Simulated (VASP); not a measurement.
# Zone-centre vibrations of cubic BN

Qingsongite (BN, space group F4̄3m, No. 216), with a = 3.583 Å. The modes were computed with LDA in VASP, at the computed lattice constants. Each line is drawn with a width of 10 cm⁻¹, chosen for the plot; the lines are those of transverse modes, and the longitudinal ones of polar modes lie higher.

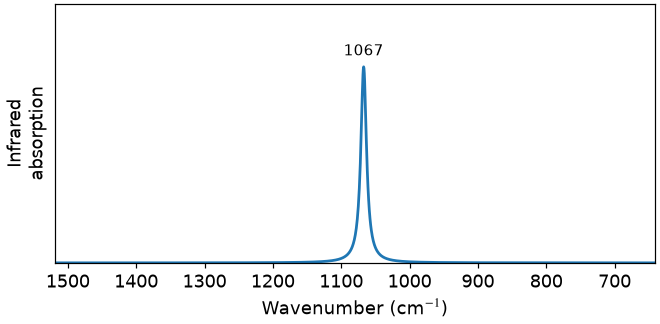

With two atoms in the primitive cell there are 3 optical modes. The two transverse ones lie at 1067.2 cm⁻¹; the longitudinal one is lifted by its electric field.

Measured cost: 50 s on 8 MPI ranks of AMD EPYC 7R43 (Zen 3), shared host (VASP, DFPT phonons and dielectric response, LDA, BN, 2 atoms, k-mesh 14×14×14, cutoff 520 eV).
